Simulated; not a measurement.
# CH₃B₂FO: single points with varied inputs

Aim: run CH₃B₂FO under a spread of inputs, and see what each costs and gives.

Program: an electronic-structure code, Gaussian basis. Level of theory: the settings change from run to run. These are calculated values, not measurements.

## Step 1: The relaxed structure

An earlier PBE0-D4 in a triple-zeta def2 set relaxation fixed the geometry.

SMILES `FB1CBO1`, 8 atoms, charge 0, spin multiplicity 1.

Atoms are counted from 1 here; the program's logs count them from 0.

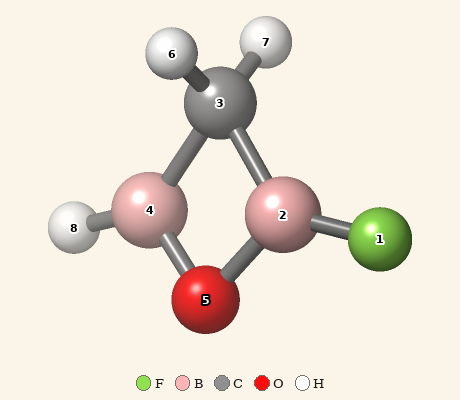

The structure; fluorine green, boron pink, carbon grey, oxygen red, hydrogen white; atoms are numbered from 1 in the order of the file.

## Step 2: PBE0/6-31G*

This run has atoms shaken by 0.03 Å, a grid of angular degree 23, D3(BJ) with three-body dispersion, relativity set to none.

Input file in.yaml:

```yaml
crystal:
  periodic: [false, false, false]
  atoms:
    - {symbol: F, position_ang: [-1.565049, 1.613411, -0.547836]}
    - {symbol: B, position_ang: [-0.711816, 0.635622, -0.375456]}
    - {symbol: C, position_ang: [0.449733, 0.300916, 0.551161]}
    - {symbol: B, position_ang: [0.201780, -0.995134, -0.301697]}
    - {symbol: O, position_ang: [-0.714829, -0.528602, -1.148556]}
    - {symbol: H, position_ang: [1.446285, 0.754871, 0.296913]}
    - {symbol: H, position_ang: [0.339222, 0.329516, 1.603428]}
    - {symbol: H, position_ang: [0.605416, -2.166488, -0.214392]}
basis:
  gaussian: {orbitals: "6-31G*", final_grid: {core_spheres: 8, valence_spheres: 7, degree: 23}}
hamiltonian: {xc: {name: PBE0}, dispersion: d3bjatm, pseudopotentials: {relativity: none}}
```

Run with:

```bash
> dft run in.yaml --threads 2 --pin off --events-out ev --progress --plain --max-ram 4352MiB
```

Standard output:

```text
Functional definition: PBE0
  name "PBE0"
  cite "Adamo & Barone, J. Chem. Phys. 110, 6158 (1999) doi:10.1063/1.478522"
  cite "Perdew, Burke & Ernzerhof, Phys. Rev. Lett. 77, 3865 (1996) doi:10.1103/PhysRevLett.77.3865"
  parent pbe
  parameter a = 0.25
  parameter kappa = 0.804
  parameter beta = 0.06672455060314922
  exchange = (1 - a)*pbe_x(kappa = kappa, mu = beta*pi^2/3) + a*exact_x
  correlation = pbe_c(beta = beta)
869 factors; their error is unknown
mean field evaluation 1: about -7192.2541 eV, gradient 5.3e1 eV
mean field evaluation 2: about -7189.7483 eV, gradient 6.4e1 eV
mean field evaluation 4: about -7197.5077 eV, gradient 1.7e0 eV
mean field evaluation 8: about -7197.5065 eV, gradient 3.3e-2 eV
mean field evaluation 16: about -7197.4790 eV, gradient 4.0e-5 eV
mean field -7197.47902521 eV, -264.5024755499 hartree, gradient 4.0e-5 eV, S^2 0.000000; 0 other end points of the search recorded, 0 dependent functions left out
reference -7197.47903900 eV, -264.5024760567 hartree; 18, 18 occupied and 63, 63 virtual orbitals, 869 factors
Total energy: -7197.58418265 eV, -264.5063400146 hartree
```

Wall time 0.65 s (2 threads of Arm Neoverse V1, shared host).

## Step 3: wPBEh/def2-mTZVPP

Set apart from the defaults: multiplicity 3, restricted open-shell orbitals, high accuracy.

Input file in.yaml:

```yaml
crystal:
  periodic: [false, false, false]
  atoms:
    - {symbol: F, position_ang: [-1.547422, 1.626524, -0.572671]}
    - {symbol: B, position_ang: [-0.691676, 0.647375, -0.402485]}
    - {symbol: C, position_ang: [0.487323, 0.296328, 0.572929]}
    - {symbol: B, position_ang: [0.217399, -1.029782, -0.245655]}
    - {symbol: O, position_ang: [-0.720501, -0.529829, -1.148264]}
    - {symbol: H, position_ang: [1.436411, 0.775379, 0.317681]}
    - {symbol: H, position_ang: [0.353850, 0.329411, 1.652864]}
    - {symbol: H, position_ang: [0.556715, -2.172508, -0.230099]}
basis:
  gaussian: {orbitals: def2-mTZVPP}
magnetization: {spin_polarized: false, initial_magnetization: 2}
hamiltonian: {xc: {name: wPBEh}}
accuracy: high
```

Launched as before.

Standard output:

```text
Functional definition: wPBEh
  name "wPBEh"
  cite "Heyd, Scuseria & Ernzerhof, J. Chem. Phys. 118, 8207 (2003) doi:10.1063/1.1564060"
  cite "Krukau, Vydrov, Izmaylov & Scuseria, J. Chem. Phys. 125, 224106 (2006) doi:10.1063/1.2404663"
  cite "Heyd & Scuseria, J. Chem. Phys. 120, 7274 (2004) doi:10.1063/1.1668634"
  cite "Ernzerhof & Perdew, J. Chem. Phys. 109, 3313 (1998) doi:10.1063/1.476928"
  cite "Perdew, Burke & Ernzerhof, Phys. Rev. Lett. 77, 3865 (1996) doi:10.1103/PhysRevLett.77.3865"
  parent pbe
  parameter a = 0.25
  parameter omega = 0.11/bohr
  exchange = wpbe_x - a*pbe_x_sr(omega) + a*exact_x_sr(omega)
  correlation = pbe_c
2520 factors; integrals over basis functions are off by at most 4.0e-9 eV
104 factors; integrals over basis functions are off by at most 2.0e-9 eV
mean field evaluation 1: about -7187.5893 eV, gradient 6.2e1 eV
mean field evaluation 2: about -7187.6020 eV, gradient 6.2e1 eV
mean field evaluation 4: about -7191.6454 eV, gradient 4.2e1 eV
mean field evaluation 8: about -7195.5060 eV, gradient 6.3e-1 eV
mean field evaluation 16: about -7195.5097 eV, gradient 1.9e-3 eV
mean field evaluation 32: about -6975.5814 eV, gradient 2.4e2 eV
mean field -7195.50969698 eV, -264.4301040724 hartree, gradient 5.9e-9 eV, S^2 2.000000; 4 other end points of the search recorded, 0 dependent functions left out
reference -7195.50970156 eV, -264.4301042405 hartree; 19, 17 occupied and 101, 103 virtual orbitals, 2520 factors
Total energy: -7195.50970156 eV, -264.4301042405 hartree
```

It took 13 s on 2 threads of Arm Neoverse V1, shared host; peak memory 0.59 GiB.

## Step 4: r2SCAN50/aug-cc-pVTZ

Options: atoms shaken by 0.03 Å, relativity set to scalar.

Input file in.yaml:

```yaml
crystal:
  periodic: [false, false, false]
  atoms:
    - {symbol: F, position_ang: [-1.571719, 1.632555, -0.552786]}
    - {symbol: B, position_ang: [-0.655724, 0.675283, -0.377264]}
    - {symbol: C, position_ang: [0.461774, 0.323354, 0.566916]}
    - {symbol: B, position_ang: [0.243809, -1.036888, -0.266067]}
    - {symbol: O, position_ang: [-0.663461, -0.506385, -1.125196]}
    - {symbol: H, position_ang: [1.413725, 0.738397, 0.276276]}
    - {symbol: H, position_ang: [0.356998, 0.379426, 1.638219]}
    - {symbol: H, position_ang: [0.501893, -2.150829, -0.249965]}
basis:
  gaussian: {orbitals: aug-cc-pVTZ}
hamiltonian: {xc: {name: r2SCAN50}, pseudopotentials: {relativity: scalar}}
output: {forces: true}
```

The command is unchanged.

Standard output:

```text
Functional definition: r2SCAN50
  name "r2SCAN50"
  cite "Bursch, Neugebauer, Ehlert & Grimme, J. Chem. Phys. 156, 134105 (2022) doi:10.1063/5.0086040"
  cite "Furness, Kaplan, Ning, Perdew & Sun, J. Phys. Chem. Lett. 11, 8208 (2020) doi:10.1021/acs.jpclett.0c02405"
  cite "Furness, Kaplan, Ning, Perdew & Sun, J. Phys. Chem. Lett. 11, 9248 (2020) doi:10.1021/acs.jpclett.0c03077"
  parent r2scan
  parameter a = 0.5
  parameter k0 = 0.174
  parameter k1 = 0.065
  parameter a1 = 4.9479
  exchange = (1 - a)*r2scan_x(k0 = k0, k1 = k1, a1 = a1) + a*exact_x
  correlation = r2scan_c
1388 factors; their error is unknown
mean field evaluation 1: about -7201.1745 eV, gradient 5.8e1 eV
mean field evaluation 2: about -7202.6533 eV, gradient 5.3e1 eV
mean field evaluation 4: about -7207.4767 eV, gradient 2.1e0 eV
mean field evaluation 8: about -7207.4840 eV, gradient 1.4e-1 eV
mean field evaluation 16: about -7207.4866 eV, gradient 5.0e-4 eV
mean field -7207.48661619 eV, -264.8702477351 hartree, gradient 7.1e-5 eV, S^2 0.000000; 0 other end points of the search recorded, 0 dependent functions left out
the calculation of the forces begins
reference -7207.48662602 eV, -264.8702480964 hartree; 18, 18 occupied and 281, 281 virtual orbitals, 1388 factors
Total energy: -7207.48662602 eV, -264.8702480964 hartree
Relativity: scalar
Atom 0 at    -1.571719     1.632555    -0.552786 Å, force     1.249079    -1.162148     0.248251 eV/Å
Atom 1 at    -0.655724     0.675283    -0.377264 Å, force    -2.074916     0.303546    -1.266765 eV/Å
Atom 2 at     0.461774     0.323354     0.566916 Å, force     1.373312    -0.714909     0.915926 eV/Å
Atom 3 at     0.243809    -1.036888    -0.266067 Å, force    -0.652320     1.587706     0.860800 eV/Å
Atom 4 at    -0.663461    -0.506385    -1.125196 Å, force    -0.672539     0.659057    -0.899540 eV/Å
Atom 5 at     1.413725     0.738397     0.276276 Å, force     0.216011     0.275467     0.065602 eV/Å
Atom 6 at     0.356998     0.379426     1.638219 Å, force     0.041928     0.022727     0.007988 eV/Å
Atom 7 at     0.501893    -2.150829    -0.249965 Å, force     0.519444    -0.971447     0.067738 eV/Å
Dipole moment:     0.339721    -0.090223     0.228979 e Å
```

Wall time 15 s (2 threads of Arm Neoverse V1, shared host); peak memory 0.98 GiB.

Largest force 2.450 eV/Å, dipole 2.01 D.

## Step 5: r2SCAN0/cc-pVTZ

This run has multiplicity 3, density fitting with cc-pVTZ-jkfit.

Input file in.yaml:

```yaml
crystal:
  periodic: [false, false, false]
  atoms:
    - {symbol: F, position_ang: [-1.547422, 1.626524, -0.572671]}
    - {symbol: B, position_ang: [-0.691676, 0.647375, -0.402485]}
    - {symbol: C, position_ang: [0.487323, 0.296328, 0.572929]}
    - {symbol: B, position_ang: [0.217399, -1.029782, -0.245655]}
    - {symbol: O, position_ang: [-0.720501, -0.529829, -1.148264]}
    - {symbol: H, position_ang: [1.436411, 0.775379, 0.317681]}
    - {symbol: H, position_ang: [0.353850, 0.329411, 1.652864]}
    - {symbol: H, position_ang: [0.556715, -2.172508, -0.230099]}
basis:
  gaussian: {orbitals: cc-pVTZ, fitting: {mean_field: cc-pVTZ-jkfit}}
magnetization: {spin_polarized: true, initial_magnetization: 2}
hamiltonian: {xc: {name: r2SCAN0}}
```

Same command.

Standard output:

```text
Functional definition: r2SCAN0
  name "r2SCAN0"
  cite "Bursch, Neugebauer, Ehlert & Grimme, J. Chem. Phys. 156, 134105 (2022) doi:10.1063/5.0086040"
  cite "Furness, Kaplan, Ning, Perdew & Sun, J. Phys. Chem. Lett. 11, 8208 (2020) doi:10.1021/acs.jpclett.0c02405"
  cite "Furness, Kaplan, Ning, Perdew & Sun, J. Phys. Chem. Lett. 11, 9248 (2020) doi:10.1021/acs.jpclett.0c03077"
  parent r2scan
  parameter a = 0.25
  parameter k0 = 0.174
  parameter k1 = 0.065
  parameter a1 = 4.9479
  exchange = (1 - a)*r2scan_x(k0 = k0, k1 = k1, a1 = a1) + a*exact_x
  correlation = r2scan_c
485 factors; integrals over basis functions are off by at most 8.3e-1 eV
mean field evaluation 1: about -7192.1859 eV, gradient 4.0e1 eV
mean field evaluation 2: about -7183.0946 eV, gradient 6.3e1 eV
mean field evaluation 4: about -7198.3942 eV, gradient 2.8e0 eV
mean field evaluation 8: about -7198.4506 eV, gradient 2.2e-1 eV
mean field evaluation 16: about -7198.4513 eV, gradient 5.1e-4 eV
mean field -7198.45125914 eV, -264.5382044878 hartree, gradient 5.4e-5 eV, S^2 2.009331; 2 other end points of the search recorded, 0 dependent functions left out
reference -7198.45127044 eV, -264.5382049030 hartree; 19, 17 occupied and 173, 175 virtual orbitals, 485 factors
Total energy: -7198.45127044 eV, -264.5382049030 hartree
```

It took 11 s on 2 threads of Arm Neoverse V1, shared host; peak memory 0.37 GiB.

⟨S²⟩ 2.009.

## Step 6: SVWN5/def2-TZVPP

in.yaml, as its differences from that of step 5:

```diff
@@ -12,4 +12,4 @@
 basis:
-  gaussian: {orbitals: cc-pVTZ, fitting: {mean_field: cc-pVTZ-jkfit}}
-magnetization: {spin_polarized: true, initial_magnetization: 2}
-hamiltonian: {xc: {name: r2SCAN0}}
+  gaussian: {orbitals: def2-TZVPP}
+hamiltonian: {xc: {name: SVWN5}}
+output: {forces: true}
```

The command is unchanged.

Standard output:

```text
Functional definition: SVWN5
  name "SVWN5"
  cite "Dirac, Proc. Camb. Phil. Soc. 26, 376 (1930) doi:10.1017/S0305004100016108"
  cite "Slater, Phys. Rev. 81, 385 (1951) doi:10.1103/PhysRev.81.385"
  cite "Vosko, Wilk & Nusair, Can. J. Phys. 58, 1200 (1980) doi:10.1139/p80-159"
  exchange = slater_x
  correlation = vwn5_c
1002 factors; their error is unknown
mean field evaluation 1: about -7139.8007 eV, gradient 7.8e1 eV
mean field evaluation 2: about -7116.0828 eV, gradient 1.3e2 eV
mean field evaluation 4: about -7151.6800 eV, gradient 1.2e1 eV
mean field evaluation 8: about -7151.9323 eV, gradient 2.3e-1 eV
mean field evaluation 16: about -7151.9171 eV, gradient 6.2e-4 eV
mean field -7151.91708954 eV, -262.8281052970 hartree, gradient 2.3e-5 eV, S^2 0.000000; 0 other end points of the search recorded, 0 dependent functions left out
the calculation of the forces begins
reference -7151.91712949 eV, -262.8281067654 hartree; 18, 18 occupied and 179, 179 virtual orbitals, 1002 factors
Total energy: -7151.91712949 eV, -262.8281067654 hartree
Atom 0 at    -1.547422     1.626524    -0.572671 Å, force     0.069735    -0.129359     0.008881 eV/Å
Atom 1 at    -0.691676     0.647375    -0.402485 Å, force     0.137999     0.016904     0.148488 eV/Å
Atom 2 at     0.487323     0.296328     0.572929 Å, force    -0.388499    -0.262744    -0.437837 eV/Å
Atom 3 at     0.217399    -1.029782    -0.245655 Å, force    -0.084631     0.501798     0.101411 eV/Å
Atom 4 at    -0.720501    -0.529829    -1.148264 Å, force    -0.001124    -0.059367    -0.049657 eV/Å
Atom 5 at     1.436411     0.775379     0.317681 Å, force     0.239830     0.117294    -0.050851 eV/Å
Atom 6 at     0.353850     0.329411     1.652864 Å, force    -0.011492     0.016994     0.286757 eV/Å
Atom 7 at     0.556715    -2.172508    -0.230099 Å, force     0.038181    -0.201520    -0.007192 eV/Å
Dipole moment:     0.256130    -0.027442     0.216322 e Å
```

Run time: 1.8 s. Hardware: 2 threads of Arm Neoverse V1, shared host.

Largest force 0.642 eV/Å, dipole 1.62 D.

(Part 1 of 2 ends here.)
